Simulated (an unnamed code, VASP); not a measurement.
# Cs3Bi2Br9 in two plane-wave programs

Aim: how closely do two programs agree when they are given the same cell, functional and k mesh?

Main program and level: unnamed code; plane waves, with VASP 6.6.1 beside it; band structure at LDA, band structure at r2SCAN and band structure at LDA, spin-orbit coupling.

## (1) Starting point

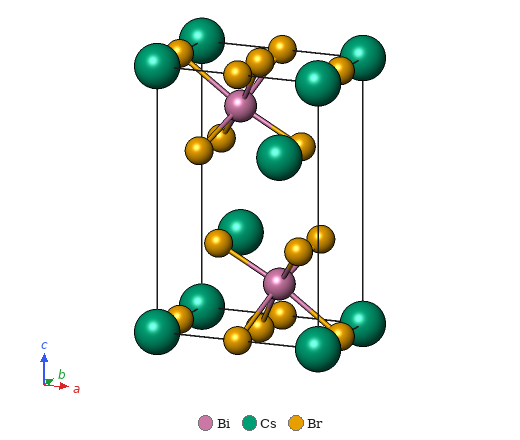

Start, viewed slightly off an axis; bismuth pink, caesium teal, bromine orange. Some periodic images of atoms are drawn too.

As a file:

```cif
data_structure
_symmetry_space_group_name_H-M 'P-3m1'
_symmetry_Int_Tables_number 164
_cell_length_a 7.9720
_cell_length_b 7.9720
_cell_length_c 9.8670
_cell_angle_alpha 90.000
_cell_angle_beta 90.000
_cell_angle_gamma 120.000
_cell_volume 543.06
loop_
_atom_site_label
_atom_site_type_symbol
_atom_site_symmetry_multiplicity
_atom_site_Wyckoff_symbol
_atom_site_fract_x
_atom_site_fract_y
_atom_site_fract_z
_atom_site_occupancy
Bi1 Bi 2 d 0.33333 0.66667 0.80820 1
Cs1 Cs 1 a 0.00000 0.00000 0.00000 1
Cs2 Cs 2 d 0.33333 0.66667 0.33310 1
Br1 Br 6 i 0.66470 0.83235 0.66060 1
Br2 Br 3 e 0.00000 0.50000 0.00000 1
```

## (2) VASP: band structure, LDA

Levels along a path test the potential and the projectors away from the mesh points.

Lines of VASP's logs that name or quote its potential files are left out.

File INCAR:

```
SYSTEM = Cs3Bi2Br9
PREC = Accurate
ENCUT = 350
EDIFF = 1E-06
NELM = 100
ISMEAR = 0
SIGMA = 0.03
LREAL = .FALSE.
ALGO = Normal
GGA = CA
NBANDS = 92
LORBIT = 11
LWAVE = .FALSE.
LCHARG = .FALSE.
KPAR = 4
NCORE = 2
LASPH = .TRUE.
```

File POSCAR:

```
Cs3Bi2Br9
1.0
    7.9720000000      0.0000000000      0.0000000000
   -3.9860000000      6.9039545190      0.0000000000
    0.0000000000      0.0000000000      9.8670000000
Bi Cs Br
2 3 9
Direct
    0.3333333333      0.6666666667      0.8082000000
    0.6666666667      0.3333333333      0.1918000000
    0.0000000000      0.0000000000      0.0000000000
    0.3333333333      0.6666666667      0.3331000000
    0.6666666667      0.3333333333      0.6669000000
    0.6646999999      0.8323499999      0.6606000000
    0.1676500001      0.8323499999      0.6606000000
    0.1676500001      0.3353000001      0.6606000000
    0.8323499999      0.6646999999      0.3394000000
    0.8323499999      0.1676500001      0.3394000000
    0.3353000001      0.1676500001      0.3394000000
    0.0000000000      0.5000000000      0.0000000000
    0.5000000000      0.0000000000      0.0000000000
    0.5000000000      0.5000000000      0.0000000000
```

File KPOINTS:

```
Automatic mesh
0
Gamma
4 4 2
0 0 0
```

File KPOINTS_OPT:

```
Line mode
8
Line-mode
Reciprocal
  0.00000000   0.00000000   0.00000000 GAMMA
  0.50000000   0.00000000   0.00000000 M

  0.50000000   0.00000000   0.00000000 M
  0.33333333   0.33333333   0.00000000 K

  0.33333333   0.33333333   0.00000000 K
  0.00000000   0.00000000   0.00000000 GAMMA

  0.00000000   0.00000000   0.00000000 GAMMA
  0.00000000   0.00000000   0.50000000 A

  0.00000000   0.00000000   0.50000000 A
  0.50000000   0.00000000   0.50000000 L

  0.50000000   0.00000000   0.50000000 L
  0.33333333   0.33333333   0.50000000 H

  0.33333333   0.33333333   0.50000000 H
  0.00000000   0.00000000   0.50000000 A

  0.50000000   0.00000000   0.50000000 L
  0.50000000   0.00000000   0.00000000 M

  0.33333333   0.33333333   0.00000000 K
  0.33333333   0.33333333   0.50000000 H
```

PAW data sets: Bi_d, Cs_sv and Br (LDA family, release 64).

The run is started by

```
$ mpirun -np 8 vasp_std
```

Numbers of over 12 decimals in the logs are rounded to 6 here.

Log:

```text
[banner, memory and clock lines left out]
running    8 mpi-ranks, on    1 nodes
 distrk:  each k-point on    2 cores,    4 groups
 distr:  one band on    2 cores,    1 groups

 POSCAR found type information on POSCAR BiCsBr
 POSCAR found :  3 types and      14 ions
 LDA part: xc-table for (Slater(with rela. corr.)+CA(PZ))
 , standard interpolation
 POSCAR, INCAR and KPOINTS ok, starting setup
 FFT: planning ... GRIDC
 FFT: planning ... GRID_SOFT
 FFT: planning ... GRID
 WAVECAR not read
 entering main loop
       N       E                     dE             d eps       ncg     rms          rms(c)
DAV:   1     0.845091300659E+03    0.84509E+03   -0.41066E+04  1536   0.858E+02
DAV:   2     0.498294667584E+02   -0.79526E+03   -0.76168E+03  1788   0.225E+02
DAV:   3    -0.469499195741E+02   -0.96779E+02   -0.95912E+02  1840   0.981E+01
DAV:   4    -0.502329958101E+02   -0.32831E+01   -0.32753E+01  1768   0.228E+01
DAV:   5    -0.503341777327E+02   -0.10118E+00   -0.10113E+00  2040   0.350E+00    0.791E+00
DAV:   6    -0.485468352183E+02    0.17873E+01   -0.20016E+00  2004   0.542E+00    0.543E+00
DAV:   7    -0.483967329219E+02    0.15010E+00   -0.10094E+00  1936   0.239E+00    0.207E+00
DAV:   8    -0.483816693854E+02    0.15064E-01   -0.11597E-01  1836   0.122E+00    0.558E-01
DAV:   9    -0.483790116845E+02    0.26577E-02   -0.14421E-02  1912   0.418E-01    0.152E-01
DAV:  10    -0.483790771543E+02   -0.65470E-04   -0.14485E-03  1876   0.115E-01    0.804E-02
DAV:  11    -0.483791396596E+02   -0.62505E-04   -0.23542E-04  1928   0.415E-02    0.268E-02
DAV:  12    -0.483791326751E+02    0.69845E-05   -0.63236E-05  2036   0.285E-02    0.120E-02
DAV:  13    -0.483791340087E+02   -0.13335E-05   -0.18171E-05  1832   0.148E-02    0.576E-03
DAV:  14    -0.483791339219E+02    0.86777E-07   -0.94499E-07  1280   0.370E-03
   1 F= -.48379134E+02 E0= -.48379134E+02  d E =-.830294E-13
 Start KPOINTS_OPT (optional k-point list driver)
k-point batch [1-8\72]
       N       E                     dE             ncg
DAV:   1    -0.113332007463E+04   -0.74078E+04     1576
DAV:   2    -0.749643588226E+04   -0.63631E+04     1816
DAV:   3    -0.826816457115E+04   -0.77173E+03     1844
DAV:   4    -0.829237968456E+04   -0.24215E+02     1752
DAV:   5    -0.829313772818E+04   -0.75804E+00     2024
DAV:   6    -0.829315873573E+04   -0.21008E-01     1972
DAV:   7    -0.829315933239E+04   -0.59666E-03     2112
DAV:   8    -0.829315934386E+04   -0.11471E-04     1932
DAV:   9    -0.829315934398E+04   -0.11886E-06     1352
[...]
k-point batch [65-72\72]
       N       E                     dE             ncg
DAV:   1    -0.110106575485E+04   -0.14566E+05     1568
DAV:   2    -0.750905636646E+04   -0.64080E+04     1776
DAV:   3    -0.828317693761E+04   -0.77412E+03     1896
DAV:   4    -0.830805764066E+04   -0.24881E+02     1840
DAV:   5    -0.830874599518E+04   -0.68835E+00     1960
DAV:   6    -0.830876716605E+04   -0.21171E-01     2032
DAV:   7    -0.830876786260E+04   -0.69655E-03     2120
DAV:   8    -0.830876787584E+04   -0.13237E-04     2000
DAV:   9    -0.830876787595E+04   -0.11216E-06     1384
```

From OUTCAR (step 2):

```text
ion  position               nearest neighbor table
   1  0.333  0.667  0.808-   7 2.71   6 2.71   8 2.71  12 2.98  13 2.98  14 2.98
   2  0.667  0.333  0.192-  10 2.71  11 2.71   9 2.71  12 2.98  13 2.98  14 2.98
   3  0.000  0.000  0.000-
   4  0.333  0.667  0.333-
   5  0.667  0.333  0.667-
   6  0.665  0.832  0.661-   1 2.71
   7  0.168  0.832  0.661-   1 2.71
   8  0.168  0.335  0.661-   1 2.71
   9  0.832  0.665  0.339-   2 2.71
  10  0.832  0.168  0.339-   2 2.71
  11  0.335  0.168  0.339-   2 2.71
  12  0.000  0.500  0.000-   1 2.98   2 2.98
  13  0.500  0.000  0.000-   1 2.98   2 2.98
  14  0.500  0.500  0.000-   1 2.98   2 2.98

  LATTYP: Found a hexagonal cell.
 ALAT       =     7.9720000000
 C/A-ratio  =     1.2377069744

 Subroutine GETGRP returns: Found 12 space group operations
 (whereof 12 operations were pure point group operations)

The static configuration has the point symmetry D_3d.

 Found      8 irreducible k-points:

   k-points           NKPTS =      8   k-points in BZ     NKDIM =      8   number of bands    NBANDS=     92

   dimension x,y,z NGX =    50 NGY =   50 NGZ =   60
   dimension x,y,z NGXF=   100 NGYF=  100 NGZF=  120

   ENCUT  =  350.0 eV  25.72 Ry    5.07 a.u.  12.16 12.16 15.05*2*pi/ulx,y,z

   NELECT =     120.0000    total number of electrons

 k-points in reciprocal lattice and weights: Automatic mesh
   0.00000000  0.00000000  0.00000000       0.031
   0.25000000  0.00000000  0.00000000       0.188
   0.50000000  0.00000000  0.00000000       0.094
   0.25000000  0.25000000  0.00000000       0.188
   0.00000000  0.00000000  0.50000000       0.031
   0.25000000  0.00000000  0.50000000       0.188
   0.50000000  0.00000000  0.50000000       0.094
   0.25000000  0.25000000  0.50000000       0.188

 average (electrostatic) potential at core
       1-110.2761       2-110.2761       3 -48.4747       4 -48.3873       5 -48.3873
       6 -70.0358       7 -70.0358       8 -70.0358       9 -70.0358      10 -70.0358
      11 -70.0358      12 -70.0175      13 -70.0175      14 -70.0175

 E-fermi :   0.3221

 k-point     1 :       0.0000    0.0000    0.0000
  band No.  band energies     occupation
    ...
     56      -0.4904      2.00000
     57      -0.4904      2.00000
     58      -0.4829      2.00000
     59      -0.4488      2.00000
     60       0.1795      2.00000
     61       2.5836      0.00000
     62       3.3536      0.00000
     63       3.3536      0.00000
     64       4.1680      0.00000
     65       4.4420      0.00000
    ...

 k-point     2 :       0.2500    0.0000    0.0000
  band No.  band energies     occupation
    ...
     56      -0.6401      2.00000
     57      -0.6305      2.00000
     58      -0.5239      2.00000
     59      -0.3734      2.00000
     60       0.1633      2.00000
     61       3.0141      0.00000
     62       3.2792      0.00000
     63       3.3128      0.00000
     64       4.2874      0.00000
     65       4.6898      0.00000
    ...

 k-point     3 :       0.5000    0.0000    0.0000
  band No.  band energies     occupation
    ...
     56      -0.7290      2.00000
     57      -0.6712      2.00000
     58      -0.4003      2.00000
     59      -0.3250      2.00000
     60      -0.0985      2.00000
     61       3.2799      0.00000
     62       3.2871      0.00000
     63       3.3305      0.00000
     64       4.4670      0.00000
     65       4.8090      0.00000
    ...

  Total       -4.3078855     -4.3078855     -4.6564948      0.0000000     -0.0000000     -0.0000000
  in kB      -12.7093807    -12.7093807    -13.7378688      0.0000000     -0.0000000     -0.0000000
  external PRESSURE =     -13.0522101 kB  Pullay stress =       0.0000000 kB

  energy-cutoff  :      350.00
  volume of cell :      543.06
      direct lattice vectors                 reciprocal lattice vectors
     7.972000000  0.000000000  0.000000000     0.125439037  0.072422262  0.000000000
    -3.986000000  6.903954519  0.000000000     0.000000000  0.144844523  0.000000000
     0.000000000  0.000000000  9.867000000     0.000000000  0.000000000  0.101347927

 POSITION                                       TOTAL-FORCE (eV/Angst)
 -----------------------------------------------------------------------------------
     -0.00000      4.60264      7.97451        -0.000000      0.000000      0.263867
      3.98600      2.30132      1.89249        -0.000000      0.000000     -0.263867
      0.00000      0.00000      0.00000        -0.000000      0.000000      0.000000
     -0.00000      4.60264      3.28670        -0.000000      0.000000      0.019181
      3.98600      2.30132      6.58030        -0.000000      0.000000     -0.019181
      1.98124      5.74651      6.51814         0.068159      0.039352     -0.047949
     -1.98124      5.74651      6.51814        -0.068159      0.039352     -0.047949
      0.00000      2.31490      6.51814        -0.000000     -0.078703     -0.047949
      3.98600      4.58906      3.34886        -0.000000      0.078703      0.047949
      5.96724      1.15745      3.34886         0.068159     -0.039352      0.047949
      2.00476      1.15745      3.34886        -0.068159     -0.039352      0.047949
     -1.99300      3.45198      0.00000        -0.000000      0.000000      0.000000
      3.98600      0.00000      0.00000        -0.000000      0.000000      0.000000
      1.99300      3.45198      0.00000        -0.000000      0.000000      0.000000
 -----------------------------------------------------------------------------------
    total drift:                               -0.000000      0.000000     -0.000000

  FREE ENERGIE OF THE ION-ELECTRON SYSTEM (eV)
  ---------------------------------------------------
  free  energy   TOTEN  =       -48.3791339219 eV

  energy  without entropy=      -48.3791339219  energy(sigma->0) =      -48.37913392

 total charge
# of ion       s       p       d       tot
------------------------------------------
    1        1.643   0.992   9.982  12.617
    2        1.643   0.992   9.982  12.617
    3        1.835   4.684   0.017   6.536
    4        1.836   4.683   0.018   6.537
    5        1.836   4.683   0.018   6.537
    6        1.617   3.211   0.011   4.839
    7        1.617   3.211   0.011   4.839
    8        1.617   3.211   0.011   4.839
    9        1.617   3.211   0.011   4.839
   10        1.617   3.211   0.011   4.839
   11        1.617   3.211   0.011   4.839
   12        1.613   3.230   0.009   4.852
   13        1.613   3.230   0.009   4.852
   14        1.613   3.230   0.009   4.852
--------------------------------------------------
tot         23.334  44.994  20.108  88.436

[... 3 further parts left out ...]
```

The run ends at a pressure of -1.31 GPa, with forces up to 0.26 eV/Å.

(Continued in part 2 of 3.)

[Lines on the potential files, build, host, timing and source positions are cut from VASP's logs without a mark.]

[Logs are printed without paths, hosts, clocks, repeated set-up lines and the standing remarks that a program may print on its own settings, such as how far it seeks lower states.]

[Hosts, paths, dates, database ids (printed as entryN), source tags and the programs' standing remarks are cut or masked in the printed files.]
